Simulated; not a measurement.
# The vacancy V_Si in SiC (F-43m) at charge 0

How does the lattice of SiC (F-43m) respond to V_Si at charge 0, and which states lie at the filling edge? The model is a cell of 54 host atoms with 1 Si taken out.

Main program and level: unnamed code; plane-wave PAW DFT, r2SCAN; relaxation and single points of a defect supercell.

**1. The structure**

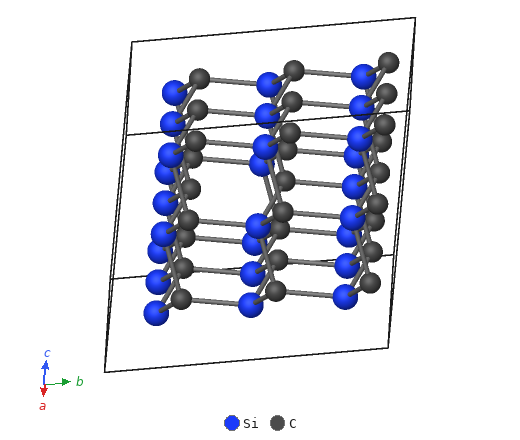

The starting structure, seen slightly off an axis (silicon blue, carbon dark grey).

The cell holds 53 atoms: 26 Si and 27 C. Its edges and angles: a = 8.964 Å, b = 8.964 Å, c = 8.964 Å, α = 60.0°, β = 60.0°, γ = 60.0°. It derives from SiC (space group F-43m). Nearest the centre at fractional (0.333, 0.667, 0.667): C34 at 1.83 Å, C30 at 1.83 Å, C18 at 1.83 Å, C35 at 1.83 Å, Si31 at 2.99 Å, Si25 at 2.99 Å, Si23 at 2.99 Å, Si5 at 2.99 Å.

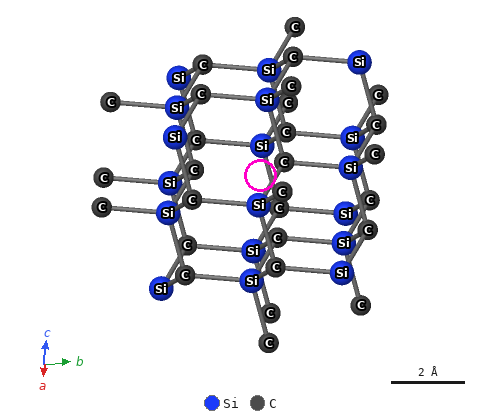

The atoms within 5 Å of the centre. A ring marks the centre wherever it is empty.

The host's dielectric constants go in as inputs: 7.06 for the electrons alone, 10.43 with the ions, computed on the host (DFPT, PBEsol, on the r2SCAN cell), and a cell off the functional's own equilibrium shifts the ionic part.

The relaxed host is scaled by −3.0 % along all axes; the dielectric constants are those of the unstrained host.

The cell's shortest repeat is 9.0 Å.

The run is spin-polarised, with the moment locked to 2 μB.

**2. Relaxing the atoms, r2SCAN**

Each atom starts 0.05 Å or so off its site in a random direction: a symmetric start keeps its symmetry, and would miss off-centre moves and Jahn–Teller distortions. Forces are taken on a 2×2×2 shifted mesh. The moment is locked at 2 μB to get this spin state; other moments, where tried, are runs of their own.

The input, q0_M2.relax/input.yaml:

```yaml
crystal:
  lattice:
    - [0.0, 6.33884207, 6.33884207]
    - [6.33884207, 0.0, 6.33884207]
    - [6.33884207, 6.33884207, 0.0]
  atoms:
    - { symbol: Si, position: [0.0, 0.0, 0.0] }
    - { symbol: C, position: [0.08333333, 0.08333333, 0.08333333] }
    - { symbol: Si, position: [0.0, 0.0, 0.33333333] }
    - { symbol: C, position: [0.08333333, 0.08333333, 0.41666667] }
    - { symbol: Si, position: [0.0, 0.0, 0.66666667] }
    - { symbol: C, position: [0.08333333, 0.08333333, 0.75] }
    - { symbol: Si, position: [0.0, 0.33333333, 0.0] }
    - { symbol: C, position: [0.08333333, 0.41666667, 0.08333333] }
    - { symbol: Si, position: [0.0, 0.33333333, 0.33333333] }
    - { symbol: C, position: [0.08333333, 0.41666667, 0.41666667] }
    - { symbol: Si, position: [0.0, 0.33333333, 0.66666667] }
    - { symbol: C, position: [0.08333333, 0.41666667, 0.75] }
    - { symbol: Si, position: [0.0, 0.66666667, 0.0] }
    - { symbol: C, position: [0.08333333, 0.75, 0.08333333] }
    - { symbol: Si, position: [0.0, 0.66666667, 0.33333333] }
    - { symbol: C, position: [0.08333333, 0.75, 0.41666667] }
    - { symbol: Si, position: [0.0, 0.66666667, 0.66666667] }
    - { symbol: C, position: [0.08333333, 0.75, 0.75] }
    - { symbol: Si, position: [0.33333333, 0.0, 0.0] }
    - { symbol: C, position: [0.41666667, 0.08333333, 0.08333333] }
    - { symbol: Si, position: [0.33333333, 0.0, 0.33333333] }
    - { symbol: C, position: [0.41666667, 0.08333333, 0.41666667] }
    - { symbol: Si, position: [0.33333333, 0.0, 0.66666667] }
    - { symbol: C, position: [0.41666667, 0.08333333, 0.75] }
    - { symbol: Si, position: [0.33333333, 0.33333333, 0.0] }
    - { symbol: C, position: [0.41666667, 0.41666667, 0.08333333] }
    - { symbol: Si, position: [0.33333333, 0.33333333, 0.33333333] }
    - { symbol: C, position: [0.41666667, 0.41666667, 0.41666667] }
    - { symbol: Si, position: [0.33333333, 0.33333333, 0.66666667] }
    - { symbol: C, position: [0.41666667, 0.41666667, 0.75] }
    - { symbol: Si, position: [0.33333333, 0.66666667, 0.0] }
    - { symbol: C, position: [0.41666667, 0.75, 0.08333333] }
    - { symbol: Si, position: [0.33333333, 0.66666667, 0.33333333] }
    - { symbol: C, position: [0.41666667, 0.75, 0.41666667] }
    - { symbol: C, position: [0.41666667, 0.75, 0.75] }
    - { symbol: Si, position: [0.66666667, 0.0, 0.0] }
    - { symbol: C, position: [0.75, 0.08333333, 0.08333333] }
    - { symbol: Si, position: [0.66666667, 0.0, 0.33333333] }
    - { symbol: C, position: [0.75, 0.08333333, 0.41666667] }
    - { symbol: Si, position: [0.66666667, 0.0, 0.66666667] }
    - { symbol: C, position: [0.75, 0.08333333, 0.75] }
    - { symbol: Si, position: [0.66666667, 0.33333333, 0.0] }
    - { symbol: C, position: [0.75, 0.41666667, 0.08333333] }
    - { symbol: Si, position: [0.66666667, 0.33333333, 0.33333333] }
    - { symbol: C, position: [0.75, 0.41666667, 0.41666667] }
    - { symbol: Si, position: [0.66666667, 0.33333333, 0.66666667] }
    - { symbol: C, position: [0.75, 0.41666667, 0.75] }
    - { symbol: Si, position: [0.66666667, 0.66666667, 0.0] }
    - { symbol: C, position: [0.75, 0.75, 0.08333333] }
    - { symbol: Si, position: [0.66666667, 0.66666667, 0.33333333] }
    - { symbol: C, position: [0.75, 0.75, 0.41666667] }
    - { symbol: Si, position: [0.66666667, 0.66666667, 0.66666667] }
    - { symbol: C, position: [0.75, 0.75, 0.75] }
  host:
    repeats: [3, 3, 3]
    atoms:
      - { symbol: Si, position: [0.0, 0.0, 0.0] }
      - { symbol: C, position: [0.25, 0.25, 0.25] }
basis:
  ecutwfc: 500
  xc_grid: 2
hamiltonian:
  xc: r2scan
  pseudopotentials: { kind: paw, paw: { folder: soft_1 } }
kpoints:
  mp_grid: { grid: [2, 2, 2], shift: [0.5, 0.5, 0.5] }
magnetization:
  spin_polarized: true
  initial_magnetization: 2
  spin_locking: { lock_magnetization: hard }
scf:
  occupations: { method: fixed }
  max_iter: 80
output:
  forces: true
  charged_corrections:
    epsilon: 7.06
    static_epsilon: 10.43
    defect_position: [0.333333, 0.666667, 0.666667]
relax:
  f_tol: 0.02
  max_steps: 80
  random_displacement: { amplitude: 0.05, seed: 3570 }
checkpoint:
  write: "../q0_M2.relax.run"
  compress: false
  write_wavefunctions: true
  write_every: 100000
```

Run with:

```bash
dft run input.yaml --threads 8 --pin off --max-ram 15073MiB --backend cpu --events-out ev --progress --plain --runs-dir out
```

Numbers of over 12 decimals in the logs are rounded to 6 here.

The program printed:

```text
[... repeated set-up lines and file paths are left out, and long positions are rounded to six places ...]
Warning: This run holds its total moment fixed (magnetization.spin_locking.lock_magnetization: hard) and mixes its density by anderson or broyden (scf.mixing.algorithm, typed or taken by auto). [...]
Engine: dft, aarch64-unknown-linux-gnu
Pseudopotentials: kind: paw
Pseudopotential: Si, paw, valence charge 4, recommended cutoff 500 eV (meta_gga), soft_1/Si.paw
Pseudopotential: C, paw, valence charge 4, recommended cutoff 500 eV (meta_gga), soft_1/C.paw
Functional definition: r2SCAN
  parameter k0 = 0.174
  parameter k1 = 0.065
  parameter a1 = 4.9479
  exchange = r2scan_x(k0 = k0, k1 = k1, a1 = a1)
  correlation = r2scan_c
Crystal: 53 atoms, lattice volume = 509.401 Å³
Basis set: ecut = 500 eV, 12939 PW (Γ), exchange–correlation on 144×144×144 points (8 copies of the dense FFT grid, shifted against one another)
Bands: 160, of which v1, the nominal top of the filled ones, is band 106 counted from 1 (105 counted from 0)
Symmetry: 1 space group operations
k-points: 4 of 8 (time reversal used)
Non-local potential: Si, projectors of the file, l = 0: 2, l = 1: 2, l = 2: 1
Non-local potential: C, projectors of the file, l = 0: 2, l = 1: 2, l = 2: 1
PAW form: soft (Blöchl's): semilocal exchange-correlation on the pseudo side does not see the compensation charge
PAW frozen core: Si, regenerated for the run's functional (the file was generated under x = pbe(κ = 0.804, μ = 0.219515), c = pbe(β = 0.066725))
PAW frozen core: C, regenerated for the run's functional (the file was generated under x = pbe(κ = 0.804, μ = 0.219515), c = pbe(β = 0.066725))
PAW one-centre angular grid: Si, 302 points (default); XC on 160 Gauss nodes
PAW one-centre angular grid: C, 302 points (default); XC on 219 of its mesh's 2255 points in the sphere
Initial density: superposition of atomic densities (chi_scale 0.1, normalization cell)
Starting moments: Σ|m| = 2 μB on 53 of 53 sites
Initial wavefunctions: pseudopotential atomic-orbital guess
Functional: x = r2scan, c = r2scan; τ floored in thin density (d = 2e-4 eV/Å³)
SCF iter   1: F=—  HF=-23451.282720 eV  |F-HF|=—  |Δ(HF+E_count)|=         —  Δρ=7.99e-2 (↑7.97e-2 ↓7.99e-2)  dr2=1.49e2  dr2_τ=4.28e0  dr2_m=3.88e-1  M=2.000 μB ∫|m|=2.015 μB  β_m=1.20  ethr=3.10e-3  ⟨swp⟩=5.0  Hψ=4486  notcnv=0  defer=404
preconditioner: auto → Resta (q_TF=auto, 2.357 Å⁻¹)  ε∞=3.8  [insulator: Δε(μ)=0.049 eV  Ē_g=14.373 eV  n_scr=112 (ndim 8)  ℏωp=24.0 eV  f_vac=0.000  ε∞_Penn≈3.8]
spin=Collinear: Resta preconditioning applied to the charge; magnetization (m = ρ↑ − ρ↓) channel mixes plain (no charge-response kernel on spin).
SCF iter   2: F=—  HF=-23422.865931 eV  |F-HF|=—  |Δ(HF+E_count)|=    2.84e1  Δρ=4.73e-2 (↑4.71e-2 ↓4.73e-2)  dr2=5.11e1  dr2_τ=2.12e-1  dr2_m=1.19e-2  M=2.000 μB ∫|m|=2.199 μB  β_m=1.20  ethr=3.10e-3  ⟨swp⟩=3.2  Hψ=2252  notcnv=0  defer=413  κ⁻¹=1.0e0(r=1)
SCF iter   3: F=—  HF=-23412.461744 eV  |F-HF|=—  |Δ(HF+E_count)|=    1.04e1  Δρ=1.70e-2 (↑1.70e-2 ↓1.68e-2)  dr2=4.13e0  dr2_τ=2.40e-2  dr2_m=9.60e-3  M=2.000 μB ∫|m|=2.393 μB  β_m=1.20  ethr=3.10e-3  ⟨swp⟩=3.0  Hψ=2018  notcnv=0  defer=408  κ⁻¹=7.2e-2(r=2)
SCF iter   4: F=—  HF=-23412.862926 eV  |F-HF|=—  |Δ(HF+E_count)|=   4.01e-1  Δρ=1.10e-2 (↑1.10e-2 ↓1.08e-2)  dr2=1.34e0  dr2_τ=8.37e-3  dr2_m=4.68e-3  M=2.000 μB ∫|m|=2.370 μB  β_m=1.20  ethr=1.95e-3  ⟨swp⟩=3.0  Hψ=1912  notcnv=0  defer=413  κ⁻¹=3.8e-3(r=3)
SCF iter   5: F=—  HF=-23413.106592 eV  |F-HF|=—  |Δ(HF+E_count)|=   2.44e-1  Δρ=2.54e-3 (↑2.53e-3 ↓2.54e-3)  dr2=7.54e-2  dr2_τ=1.76e-3  dr2_m=5.40e-3  M=2.000 μB ∫|m|=2.619 μB  β_m=1.20  ethr=6.34e-4  ⟨swp⟩=3.1  Hψ=1608  notcnv=0  defer=414  κ⁻¹=8.0e-4(r=4)
SCF iter   6: F=—  HF=-23413.142775 eV  |F-HF|=—  |Δ(HF+E_count)|=   3.62e-2  Δρ=1.21e-3 (↑1.19e-3 ↓1.21e-3)  dr2=1.75e-2  dr2_τ=2.97e-4  dr2_m=2.33e-3  M=2.000 μB ∫|m|=2.808 μB  β_m=1.20  ethr=3.56e-5  ⟨swp⟩=3.2  Hψ=1701  notcnv=0  defer=416  κ⁻¹=2.1e-4(r=5)
SCF iter   7: F=—  HF=-23413.156086 eV  |F-HF|=—  |Δ(HF+E_count)|=   1.33e-2  Δρ=6.70e-4 (↑6.36e-4 ↓6.70e-4)  dr2=4.71e-3  dr2_τ=8.26e-5  dr2_m=5.20e-4  M=2.000 μB ∫|m|=2.980 μB  β_m=1.20  ethr=8.25e-6  ⟨swp⟩=4.0  Hψ=1815  notcnv=0  defer=416  κ⁻¹=4.5e-5(r=6)
SCF iter   8: F=—  HF=-23413.160373 eV  |F-HF|=—  |Δ(HF+E_count)|=   4.29e-3  Δρ=3.79e-4 (↑3.42e-4 ↓3.79e-4)  dr2=1.88e-3  dr2_τ=1.51e-5  dr2_m=3.95e-5  M=2.000 μB ∫|m|=3.073 μB  β_m=1.20  ethr=2.22e-6  ⟨swp⟩=3.5  Hψ=2187  notcnv=0  defer=416  κ⁻¹=8.3e-6(r=7)
SCF iter   9: F=—  HF=-23413.162398 eV  |F-HF|=—  |Δ(HF+E_count)|=   2.03e-3  Δρ=1.72e-4 (↑1.72e-4 ↓1.45e-4)  dr2=3.96e-4  dr2_τ=3.05e-6  dr2_m=1.73e-5  M=2.000 μB ∫|m|=3.110 μB  β_m=1.20  ethr=8.89e-7  ⟨swp⟩=2.9  Hψ=1766  notcnv=0  defer=416  κ⁻¹=1.8e-6(r=8)
SCF iter  10: F=—  HF=-23413.162849 eV  |F-HF|=—  |Δ(HF+E_count)|=   4.51e-4  Δρ=7.02e-5 (↑7.02e-5 ↓6.04e-5)  dr2=5.63e-5  dr2_τ=7.38e-7  dr2_m=7.20e-6  M=2.000 μB ∫|m|=3.109 μB  β_m=1.20  ethr=1.87e-7  ⟨swp⟩=2.0  Hψ=1723  notcnv=0  defer=416  κ⁻¹=1.3e-6(r=8)
SCF iter  11: F=—  HF=-23413.162885 eV  |F-HF|=—  |Δ(HF+E_count)|=   3.63e-5  Δρ=2.69e-5 (↑2.61e-5 ↓2.69e-5)  dr2=1.17e-5  dr2_τ=7.22e-8  dr2_m=2.70e-7  M=2.000 μB ∫|m|=3.099 μB  β_m=1.20  ethr=2.65e-8  ⟨swp⟩=2.2  Hψ=1745  notcnv=0  defer=416  κ⁻¹=2.6e-6(r=8)
SCF iter  12: F=-23413.162911 eV  HF=-23413.162904 eV  |F-HF|=6.66e-6  |Δ(HF+E_count)|=   1.92e-5  Δρ=1.26e-5 (↑1.25e-5 ↓1.26e-5)  dr2=2.45e-6  dr2_τ=1.81e-8  dr2_m=6.22e-8  M=2.000 μB ∫|m|=3.097 μB  ethr=4.72e-9  ⟨swp⟩=4.0  Hψ=3540  notcnv=0
SCF 1 converged in 12 iterations: F = -23413.162911 eV  dr2 = 2.45e-6
  greatest PAW one-centre occupation: 0.711 electrons in one spin orbital (limit 2), on the C atom at site 33 (counted from 0), in its partial waves of l = 0
relax step   1: F+E_penalty+E_count = -23413.16291078 eV  Δ(F+E_penalty+E_count) = +0.000e0 eV  max|allowed force component| = 2.808e0 eV/Å  Δτ_max = 0.0000 Å  (12 SCF iters, dr2 threshold 1.00e-5 eV, accepted)
[... the SCF cycles and remarks between the steps are left out from here to the last step ...]
relax step   2: F+E_penalty+E_count = -23414.89846420 eV  Δ(F+E_penalty+E_count) = -1.736e0 eV  max|allowed force component| = 1.566e0 eV/Å  Δτ_max = 0.1010 Å  (7 SCF iters, dr2 threshold 1.00e-4 eV, accepted)
relax step   3: F+E_penalty+E_count = -23415.53003080 eV  Δ(F+E_penalty+E_count) = -6.316e-1 eV  max|allowed force component| = 1.054e-1 eV/Å  Δτ_max = 0.0442 Å  (7 SCF iters, dr2 threshold 1.00e-4 eV, accepted)
relax step   4: F+E_penalty+E_count = -23415.53181936 eV  Δ(F+E_penalty+E_count) = -1.789e-3 eV  max|allowed force component| = 9.069e-2 eV/Å  Δτ_max = 0.0130 Å  (7 SCF iters, dr2 threshold 6.94e-7 eV, accepted)
relax step   5: F+E_penalty+E_count = -23415.53357626 eV  Δ(F+E_penalty+E_count) = -1.757e-3 eV  max|allowed force component| = 7.790e-3 eV/Å  Δτ_max = 0.0040 Å  (6 SCF iters, dr2 threshold 5.14e-7 eV, accepted)
iter 1 solved again at ethr=2.27e-10 eV; its pass at ethr=3.10e-3 eV (dr2=4.80e-7 eV) is discarded
SCF iter   1: F=—  HF=-23415.533576 eV  |F-HF|=—  |Δ(HF+E_count)|=         —  Δρ=5.67e-6 (↑5.67e-6 ↓5.56e-6)  dr2=4.81e-7  dr2_τ=2.54e-9  dr2_m=5.00e-9  M=2.000 μB ∫|m|=3.290 μB  β_m=1.20  ethr=2.27e-10  ⟨swp⟩=1.0  Hψ=3024  notcnv=0  defer=406
SCF iter   2: F=—  HF=-23415.533576 eV  |F-HF|=—  |Δ(HF+E_count)|=   6.78e-8  Δρ=4.10e-6 (↑4.09e-6 ↓4.10e-6)  dr2=2.51e-7  dr2_τ=1.19e-9  dr2_m=4.35e-10  M=2.000 μB ∫|m|=3.290 μB  β_m=1.20  ethr=2.27e-10  ⟨swp⟩=1.6  Hψ=896  notcnv=0  defer=406  κ⁻¹=1.0e0(r=1)
SCF iter   3: F=-23415.533576 eV  HF=-23415.533576 eV  |F-HF|=1.30e-8  |Δ(HF+E_count)|=   9.09e-8  Δρ=1.25e-6 (↑1.25e-6 ↓1.25e-6)  dr2=2.19e-8  dr2_τ=2.06e-10  dr2_m=7.11e-10  M=2.000 μB ∫|m|=3.290 μB  ethr=4.72e-11  ⟨swp⟩=2.1  Hψ=3724  notcnv=0
SCF 6 converged in 3 iterations: F = -23415.533576 eV  dr2 = 2.19e-8
relax step   6: F+E_penalty+E_count = -23415.53357637 eV  Δ(F+E_penalty+E_count) = -1.057e-7 eV  max|allowed force component| = 7.870e-3 eV/Å  Δτ_max = 0.0000 Å  (3 SCF iters, accepted)
NSCF: frozen V_eff on 4 k-points
the band table was solved once a step of the walk had ended and its energy, with any forces and stress, was formed, with the checks that follow a solve (7631 applications of the Hamiltonian). They found nothing against the state; [...]
iter 1 solved again at ethr=1.03e-11 eV; its pass at ethr=3.10e-3 eV (dr2=2.19e-8 eV) is discarded
SCF iter   1: F=—  HF=-23415.533576 eV  |F-HF|=—  |Δ(HF+E_count)|=         —  Δρ=1.25e-6 (↑1.25e-6 ↓1.25e-6)  dr2=2.19e-8  dr2_τ=2.07e-10  dr2_m=7.12e-10  M=2.000 μB ∫|m|=3.290 μB  β_m=1.20  ethr=1.03e-11  ⟨swp⟩=1.0  Hψ=3552  notcnv=0
SCF iter   2: F=-23415.533576 eV  HF=-23415.533576 eV  |F-HF|=7.68e-9  |Δ(HF+E_count)|=   7.83e-9  Δρ=9.27e-7 (↑9.26e-7 ↓9.27e-7)  dr2=1.30e-8  dr2_τ=7.37e-11  dr2_m=4.64e-11  M=2.000 μB ∫|m|=3.290 μB  ethr=1.03e-11  ⟨swp⟩=3.0  Hψ=2733  notcnv=0
SCF 7 converged in 2 iterations: F = -23415.533576 eV  dr2 = 1.30e-8
NSCF: frozen V_eff on 4 k-points
the band table was solved once a step of the walk had ended and its energy, with any forces and stress, was formed, with the checks that follow a solve (4863 applications of the Hamiltonian). They found nothing against the state; [...]
SCF converged after 2 iterations
Stability not checked: this state was not tested for a lower state beside it, because the mixer in use, unlike msr1, does not test its closes by its own steps (another_mixer; see scf.mixing.algorithm and scf.lower_state_search)
Magnetization: 2.0000 μB (107.0000 up, 105.0000 down)
Absolute magnetization: 3.2999 μB (∫|ρ↑−ρ↓|, with the PAW one-centre terms)
Spin contamination: 0.4369 ħ² per cell (⟨S²⟩ above its minimum at these occupations)
Per-site moments (μB) at R_I (Å): [(3.467450581070409e-5, 0.754538), (-0.00151459, 0.754835), (1.882994599874957e-5, 0.754534), [... 50 left out ...]
Free energy (F): -23415.533576 eV
Harris-Foulkes:  -23415.533576 eV  (|F-HF|=7.68e-9)
Internal energy: -23415.533576 eV  (E = F + TS)
E sigma→0 (E₀):  -23415.533576 eV
Fermi energy:    10.447808 (↑ 10.447808, ↓ 9.925970) eV
--- Per-component energies (eV) ---
  E_band       = 795.658939
  E_kinetic    = 3690.050436
  E_local      = -2589.055336  (includes V_loc(G=0)·N_el)
  E_nonlocal   = 1199.930477
  E_hartree    = 896.323466
  E_xc         = -2725.432667
  E_vxc        = -3182.398676  (∫ρ·V_xc dr)
  E_paw        = -16230.414354  (= ΣΔE_a)
  E_vpaw       = -263.024187  (= ΣTr[D̂ρ^β])
  E_aug_tail   = 0.000359  (compensation charges beyond the density's cutoff)
  E_vtau       = 147.509151  (kinetic-family band-sum trace: ∫τ·v_τ [+ j·A + Jᵃ·Aᵃ] dr)
  E_ewald      = -7654.279802
  E_core_change = -2.656155  (= ΣΔE_core)
  E_smearing   = -0.000000  (= −TS)
  E_closure    = 0.000000  (closes the sum)
  Σ components = -23415.533576   (vs F -23415.533576, Δ=0.00e0)
--- Forces (eV/Å), atoms counted from 1 ---
  atom   1  Si     0.00052386     0.00051228     0.00008486
  atom   2  C      0.00227762     0.00123507    -0.00013756
  [... 2 atoms left out ...]
  atom   5  Si    -0.00110870    -0.00273758    -0.00015640
  [... 7 atoms left out ...]
  atom  13  Si    -0.00013625    -0.00080160    -0.00335246
  [... 4 atoms left out ...]
  atom  18  C     -0.00159149    -0.00275749    -0.00363687
  [... 4 atoms left out ...]
  atom  23  Si    -0.00159326    -0.00031360    -0.00064020
  [... 6 atoms left out ...]
  atom  30  C     -0.00126911    -0.00099929     0.00142998
  atom  31  Si     0.00020987    -0.00040259    -0.00121657
  [... 2 atoms left out ...]
  atom  34  C     -0.00076344    -0.00004322    -0.00314851
  atom  35  C      0.00072258    -0.00024876    -0.00173606
  [... 10 atoms left out ...]
  atom  46  Si     0.00158008    -0.00221183     0.00140330
  [... 5 atoms left out ...]
  atom  52  Si    -0.00345457    -0.00144544    -0.00129136
  [... 1 atom left out ...]
  max |Σ_I F_I| component: 5.22e-3 eV/Å
--- Band table (eV; the first three rows and the last of 8) ---
  k-point 0 ↑: bands = ["-6.5862", "-5.4249", "-4.7233", "-4.6986", [... 152 left out ...] "19.6906", "19.7095", "19.7254", "19.7565"]
  k-point 1 ↑: bands = ["-6.2036", "-5.8041", "-5.4087", "-5.0636", [... 152 left out ...] "19.4804", "19.4883", "19.5506", "19.7089"]
  [... further k-points left out ...]
--- Relaxed structure (6 steps of the walk, 6 accepted, 0 SCFs on fresh bases) ---
  F+E_penalty+E_count = -23415.53357637 eV   max|allowed force component| = 7.870e-3 eV/Å
  atoms:
    - { symbol: Si, position: [0.000609, -0.000804, 0.000296] }
    - { symbol: C, position: [0.084208, 0.082441, 0.083542] }
    [... 2 atoms left out ...]
    - { symbol: Si, position: [0.004482, 6.467353256203864e-5, 0.664561] }
    [... 7 atoms left out ...]
    - { symbol: Si, position: [0.004476, 0.663441, 0.001185] }
    [... 4 atoms left out ...]
    - { symbol: C, position: [0.073603, 0.752614, 0.753736] }
    [... 4 atoms left out ...]
    - { symbol: Si, position: [0.332635, -0.000164, 0.665647] }
    [... 6 atoms left out ...]
    - { symbol: C, position: [0.420618, 0.402197, 0.755554] }
    - { symbol: Si, position: [0.332633, 0.664544, 0.000924] }
    [... 2 atoms left out ...]
    - { symbol: C, position: [0.420652, 0.754434, 0.403296] }
    - { symbol: C, position: [0.420550, 0.754323, 0.755412] }
    [... 10 atoms left out ...]
    - { symbol: Si, position: [0.666984, 0.335798, 0.665436] }
    [... 5 atoms left out ...]
    - { symbol: Si, position: [0.666835, 0.664124, 0.665224] }
    [... 1 atom left out ...]
```

Elapsed: 5.3 min, on 8 threads of Arm Neoverse N1, shared host; peak memory 4.5 GiB; 34 min of CPU time.

[end of part 1 of 2]

[Logs are printed without paths, hosts, clocks, repeated set-up lines and the standing remarks that a program may print on its own settings, such as how far it seeks lower states.]

[Hosts, paths, dates, database ids (printed as entryN), source tags and the programs' standing remarks are cut or masked in the printed files.]

[A defect's name tells the site on which it was built; relaxed atoms can leave that site.]

[For some hosts the program warned that the k-mesh of the response run may be too coarse for force constants and the static dielectric constant; such warnings are not shown here.]
